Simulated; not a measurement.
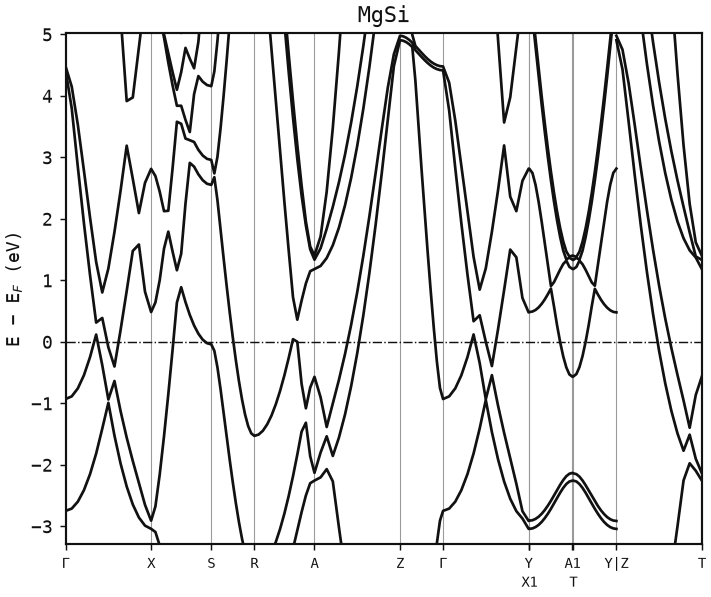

Describe the figure.

Band structure of MgSi, space group Cmmm, 2 atoms in the primitive cell (a = 2.91 Å, b = 2.91 Å, c = 4.10 Å, α = 90.00°, β = 90.00°, γ = 90.57°). Level of theory: PBEsol, built-in PAW, no spin polarisation, no spin-orbit coupling, 8×8×6 k mesh, 420 eV cutoff, Fermi-Dirac smearing of 0.05 eV. Energies are counted from the Fermi level.

A metal: bands cross the Fermi level along this path. At X the nearest levels lie 2.91 eV below and 0.48 eV above the Fermi level.

The PAW data sets were made with another functional. The cell is under a strain of −1 % (shear). The cell comes from a database of computed structures, and whether it is the stable form of this composition wasn't checked. Bands are joined in order of energy, so crossings between the computed points show as kinks or gaps. In reduced coordinates of the cell that was run, X is (0.495, 0.495, 0), S is (0, 0.5, 0), R is (0, 0.5, 0.5), A is (0.495, 0.495, 0.5), Z is (0, 0, 0.5), Y is (−0.5, 0.5, 0), X1 is (−0.495, 0.505, 0), A1 is (−0.495, 0.505, 0.5) and T is (−0.5, 0.5, 0.5).

Run time: the PBEsol band structure behind this (2 atoms in its input) needed 1.5 s of wall time on 2 threads of Intel Xeon Platinum 8375C (Ice Lake), with a peak memory of 0.36 GiB. The host was shared with other jobs. The program was a development build.
